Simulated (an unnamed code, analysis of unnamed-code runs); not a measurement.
# Where V_P puts its levels in the gap of AlP (F-43m)

Wanted: the transition levels of a vacancy in AlP (F-43m), from a cell of 216 host atoms with 1 P taken out.

Method: place-levels on LDA runs: charge-transition levels and formation energies with image-charge correction and potential alignment at the atomic sites, in the unnamed code.

## (1) Starting point

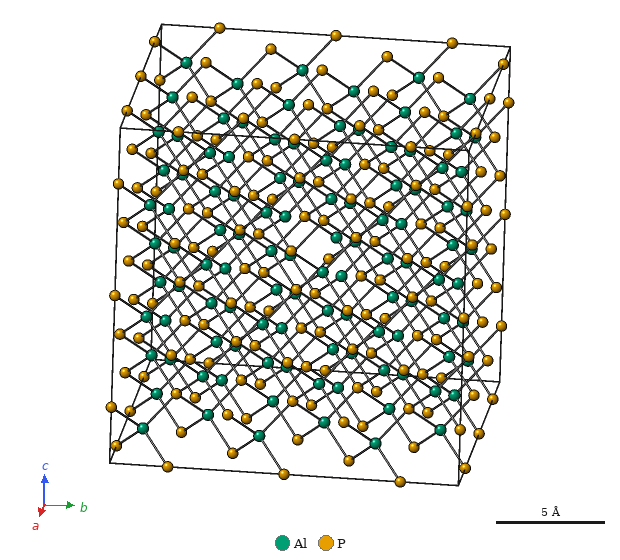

Start, viewed slightly off an axis; aluminium teal, phosphorus orange. Some periodic images of atoms are drawn too.

The cell holds 215 atoms: 108 Al and 107 P. Its edges and angles: a = 16.301 Å, b = 16.301 Å, c = 16.301 Å, α = 90.0°, β = 90.0°, γ = 90.0°. It derives from AlP (space group F-43m). Nearest the centre at fractional (0.417, 0.417, 0.583): Al115 at 2.35 Å, Al106 at 2.35 Å, Al112 at 2.35 Å, Al107 at 2.35 Å, P118 at 3.84 Å, P117 at 3.84 Å, P111 at 3.84 Å, P110 at 3.84 Å.

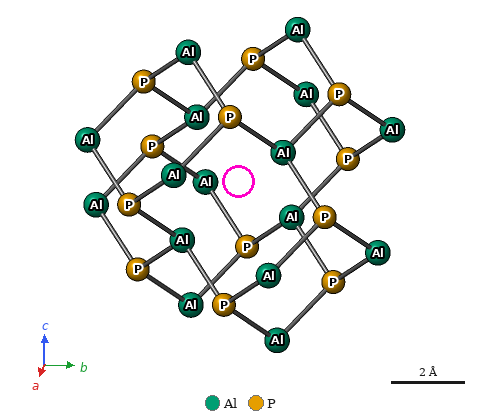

The atoms within 5 Å of the centre. A ring marks the centre wherever it is empty.

Known beforehand: the electronic dielectric constant, 8.28, and the static one, 10.40, computed on the host (DFPT, PBEsol, on the LDA cell), and a cell off the functional's own equilibrium shifts the ionic part.

The cell's shortest repeat is 16.3 Å.

## (2) What was run first

Levels follow from differences of total energies between charge states, each relaxed by itself.

Each atom starts 0.05 Å or so off its site in a random direction: a symmetric start keeps its symmetry, and would miss off-centre moves and Jahn–Teller distortions. Forces are taken at the zone centre alone. The cell holds 1 electron fewer than the neutral one, with a uniform background that keeps it neutral on the whole.

The sampling was tested on the host first: at the k-points planned (1x1x1 Gamma-centred) its energy lies 0.005 eV an atom from the dense-mesh value, under the bound of 0.02 eV set for this test; that bounds the host's error, not the defect's.

One state's input; the others differ in charge, spin, start and seed, and in occupations where the table says so.

Input file qp1.relax_smeared/input.yaml:

```yaml
crystal:
  lattice:
    - [5.43374917, 0.0, 0.0]
    - [0.0, 0.0, -5.43374917]
    - [0.0, 5.43374917, 0.0]
  atoms:
    - { symbol: Al, position: [0.0, 0.0, 0.0] }
    - { symbol: Al, position: [0.0, 0.5, 0.5] }
    - { symbol: Al, position: [0.5, 0.0, 0.5] }
    - { symbol: Al, position: [0.5, 0.5, 0.0] }
    - { symbol: P, position: [0.25, 0.25, 0.75] }
    - { symbol: P, position: [0.25, 0.75, 0.25] }
    - { symbol: P, position: [0.75, 0.25, 0.25] }
    - { symbol: P, position: [0.75, 0.75, 0.75] }
  supercell: [3, 3, 3]
  defects: [{ vacancy: 108 }]
total_charge: 1
basis:
  ecutwfc: 420
  xc_grid: 2
hamiltonian:
  xc: lda
kpoints:
  mp_grid: { grid: [1, 1, 1] }
scf:
  occupations: { method: fermi_dirac, width: 0.01 }
  max_iter: 100
output:
  forces: true
  charged_corrections: { epsilon: 8.28, static_epsilon: 10.4 }
relax:
  f_tol: 0.01
  max_steps: 80
  random_displacement: { amplitude: 0.05, seed: 7 }
checkpoint:
  write: "../qp1.relax_smeared.run"
  compress: false
  write_wavefunctions: true
  write_every: 100000
```

The run is started by

```console
> dft run input.yaml --threads 4 --pin off --max-ram 18841MiB --backend cpu --events-out ev --progress --plain --runs-dir out
```

The run of this state that the levels use, under LDA:

Input file qp1.point/input.yaml:

```yaml
crystal:
  checkpoint: "../qp1.relax_smeared.run"
  host: checkpoint
total_charge: 1
basis:
  ecutwfc: 420
  xc_grid: 2
hamiltonian:
  xc: lda
kpoints:
  mp_grid: { grid: [1, 1, 1] }
scf:
  occupations: { method: fermi_dirac, width: 0.01 }
  max_iter: 100
output:
  forces: true
  eigenvalues: true
  charged_corrections:
    epsilon: 8.28
    static_epsilon: 10.4
    defect_position: [0.416667, 0.416667, 0.583333]
  eigenstates: { localisation: true }
  populations: true
  band_densities: [{ bands: [v1, v1] }, { bands: [c1, c1] }]
  write_density: true
  write_potential: true
  volumetric_format: npy
checkpoint:
  write: "../qp1.point.run"
  compress: false
  write_wavefunctions: false
  write_every: 100000
```

Relaxations under LDA at the zone centre alone; times on 4 threads of Arm Neoverse V2, shared host:

```
charge  moment (μB)  occupations    outcome  steps  largest displacement against the far atoms (Å)     time
    +1            0  fermi-dirac  converged      5                                            0.08  6.7 min
     0            1  fermi-dirac  converged      6                                            0.09   16 min
```

Single points under LDA at the zone centre alone; times on 4 threads of Arm Neoverse V2, shared host:

```
charge  moment (μB)  occupations    outcome     time
    +1            0  fermi-dirac  converged  2.4 min
     0            1  fermi-dirac  converged  5.2 min
```

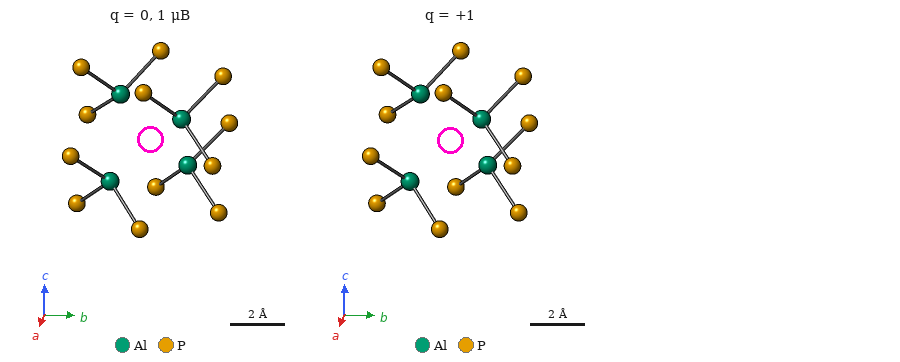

The structures near the centre after relaxation with LDA, by charge. A ring marks the centre wherever it is empty.

Distances (Å) from the ideal centre to the nearest atoms after relaxation with LDA:

```
charge  moment (μB)       1.       2.       3.       4.      5.      6.
     0            1  Al 2.27  Al 2.27  Al 2.27  Al 2.28  P 3.79  P 3.79
    +1            0  Al 2.27  Al 2.28  Al 2.28  Al 2.28  P 3.79  P 3.79
```

## (3) Levels against the band edges, LDA

A charged cell interacts with its images and the background, and its potential has another zero than the host's. place-levels removes the first by a point-charge model, screened by the static dielectric constant since the ions have relaxed around the charge, and the second by comparing potentials at atoms far from the defect.

The host is a run of the defect-free crystal in the same cutoffs, grids and k-points, so that basis and sampling errors cancel in part in the differences. The host is run in a cell of 8 atoms on a matching mesh. Its band edges are searched through the zone by a band path, so the gap is smaller than, or equal to, that on the mesh. Chemical potentials are energies per atom of P (black phosphorus), run with the same functional and cutoff.

Input file levels.point.yaml:

```yaml
host:
  run: host.point.run
states: [qp1.point.run, q0_M1.point.run]
geometry_from:
  qp1.point.run: qp1.relax_smeared.run
  q0_M1.point.run: q0_M1.relax_smeared.run
chemical_potentials:
  P:
    energy: -725.958304
    dataset: <sha256 of the dataset>
epsilon: 8.28
static_epsilon: 10.4
vertical:
  - { from: qp1.point.run, to: qp1.point_neutral.run }
```

The run is started by

```console
> dft place-levels levels.point.yaml -- --threads 4 --pin off --max-ram 18841MiB
```

Numbers of over 12 decimals in the logs are rounded to 6 here.

The log of the run:

```text
[... repeated set-up lines and file paths are left out, and long positions are rounded to six places ...]
(+1/0) 1.305 eV above the valence edge, 0.109 eV under the conduction edge
formation energy of charge +1: +2.811 eV with the Fermi level at the valence edge
formation energy of charge 0: +4.116 eV with the Fermi level at the valence edge
vertical +1 to 0: no energy, since no alignment is typed
  the change from vertical[0].from (qp1.point.run) to vertical[0].to (qp1.point_neutral.run): by its potential at epsilon 8.28 it is spread over the cell along a vector, with an rms radius of about 13.6 Å (7.9 7.9 7.9 Å across the planes of the cell's [...]
  edges by lda, gap 1.414 eV; the host is sampled to repeats of 16.30 Å
  the defect's cells are sampled to repeats of 16.30 Å, like sampling
  charge +1: -133199.6455 eV with its correction of +0.061 eV, at epsilon 10.4, aligned at sites: -0.0594 eV, mean over 93 atomic sites at or beyond 8.15 Å from the defect at [0.4167, 0.4167, 0.5833], with +0.000000 for the charge's moments and without [...]
  charge 0: +0.000 eV for its dipole among its images, +0.000 omitted
  states[1] (q0_M1.point.run): levels filled in part (TS 0.014 eV): its energy is of no whole electron's
  of states[0] (qp1.point.run): it parts from the run at its places by a charge that spreads by about 7.9 Å along one vector (2.8 Å or more is wide), by its potential at epsilon 8.28, taken for that of held ions (one typed too small widens it), where the cell [...]
  of states[1] (q0_M1.point.run): its only k-point is the zone centre, where a defect's energies can be off by tenths of an eV or more: see "From the zone centre to a mesh" in the quickstart
  of vertical[0].from (qp1.point.run): its only k-point is the zone centre, where a defect's energies can be off by tenths of an eV or more: see "From the zone centre to a mesh" in the quickstart; [...]
  vertical[0].to (qp1.point_neutral.run): levels filled in part (TS 0.015 eV): its energy is of no whole electron's
  of vertical[0].to (qp1.point_neutral.run): its only k-point is the zone centre, where a defect's energies can be off by tenths of an eV or more: see "From the zone centre to a mesh" in the quickstart
```

Run time: 0.38 s. Hardware: 4 threads of Arm Neoverse V2, shared host.

Levels between the charges placed, in eV above the valence top:

```
     gap (eV)  (+1/0)
LDA      1.41    1.31
```

Corrections by state:

```
charge  moment (μB)  image terms and alignment (eV)  band filling (eV)  ε used  over the lowest of its charge, as the program ranks them, band filling apart (eV)
    +1          0.0                           0.061                  -   10.40                                                                              0.000
     0          1.0                           0.000                  -       -                                                                              0.000
```

The charged structures listed were also run neutral, and place-levels reads from each pair, by the potential or the spins, how wide the charge is by which they differ; that can be the carrier of either run.

```
charge  rms radius (Å)  spread where it is widest against the cell (Å)  wide from (Å)  reading
    +1            13.6                                            7.87           2.82     wide
```

The neutral runs of these pairs need not share the spin of the lowest neutral state, and very wide values only mean spread over the cell.

From the program's caveats on the states, each cut to its opening words:

- charge +1: it parts from the run at its places by a charge that spreads by about 7.9 Å along one vector (2.8 Å or more is wide), by its potential at epsilon 8.28, taken [...]
- charge +1, 0 (1 μB): its only k-point is the zone centre, where a defect's energies can be off by tenths of an eV or more

The host's formation energy from the elements is -0.595 eV per atom; it sets how far the chemical potentials can move.

Limit set by the element alone; other compounds of these elements are not counted. Chemical potentials from the elements' reference states: Al 0.00 eV, P -1.19 eV. Formation energies (Al-rich), with the Fermi level at the valence top and at the conduction bottom (gap 1.41 eV):

```
charge  at valence top (eV)  at conduction bottom (eV)  correction included (eV)
    +1                 1.62                       3.04                      0.06
     0                 2.93                       2.93                      0.00
```

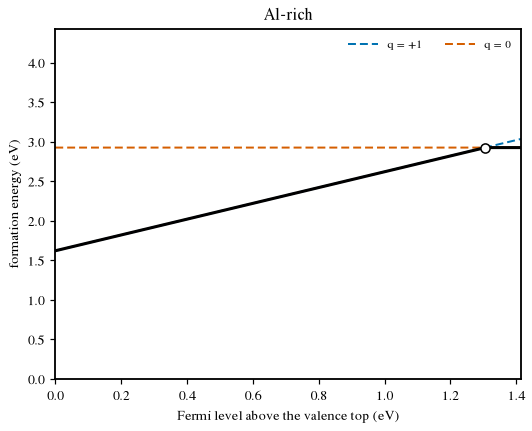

Formation energy against Fermi level; the thick line follows the lowest charge state and circles mark the transition levels.

Limit set by the element alone; other compounds of these elements are not counted. Chemical potentials from the elements' reference states: P 0.00 eV, Al -1.19 eV. Formation energies (P-rich), with the Fermi level at the valence top and at the conduction bottom (gap 1.41 eV):

```
charge  at valence top (eV)  at conduction bottom (eV)  correction included (eV)
    +1                 2.81                       4.23                      0.06
     0                 4.12                       4.12                      0.00
```

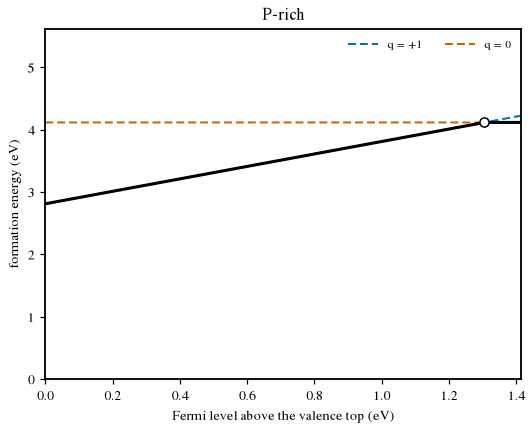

Formation energy against Fermi level; the thick line follows the lowest charge state and circles mark the transition levels.

Charge transition levels, in eV, zero at the valence-band top of the host:

```
     conduction bottom  valence top
V_P               1.41         0.00
```

```
      level  energy (eV)
V_P  (+1/0)         1.31
```

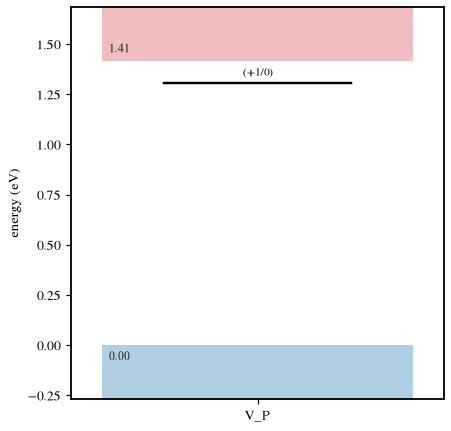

Charge transition levels. Shaded: valence and conduction bands.

## (4) Outcome

| Item | Value |
| --- | --- |
| gap of the host | 1.41 eV (LDA) |
| level (plus 1/0) | 1.31 eV above the valence top |
| lowest of the charges placed, just above the valence top (0.02 eV) | +1 |
| lowest of the charges placed, just below the conduction bottom (0.02 eV) | 0 |
| lowest formation energy at mid-gap of the charges run, Al-rich | 2.33 eV |
| lowest formation energy at mid-gap of the charges run, P-rich | 3.52 eV |

**Reading.** Of the charges placed (0 and +1), the lowest changes at 1.31 eV (+1/0) above the valence top, in a gap of 1.41 eV. (+1/0) lies 0.11 eV from a band edge, less than the doubt on such levels. Charges above +1 and below 0 were not placed, so these runs say nothing of levels that involve them. States placed: +1 at 0 μB; 0 at 1 μB. Other spin states or structures, where not listed, weren't placed. Keep in mind: LDA makes the gap too small and tends to spread out bound carriers.

[Logs are printed without paths, hosts, clocks, repeated set-up lines and the standing remarks that a program may print on its own settings, such as how far it seeks lower states.]

[Hosts, paths, dates, database ids (printed as entryN), source tags and the programs' standing remarks are cut or masked in the printed files.]

[Where a table of states has a column of steps, it counts the stored structures, which are thinned; the runs took as many ionic steps or more.]

[A defect's name tells the site on which it was built; relaxed atoms can leave that site.]

[For some hosts the program warned that the k-mesh of the response run may be too coarse for force constants and the static dielectric constant; such warnings are not shown here.]
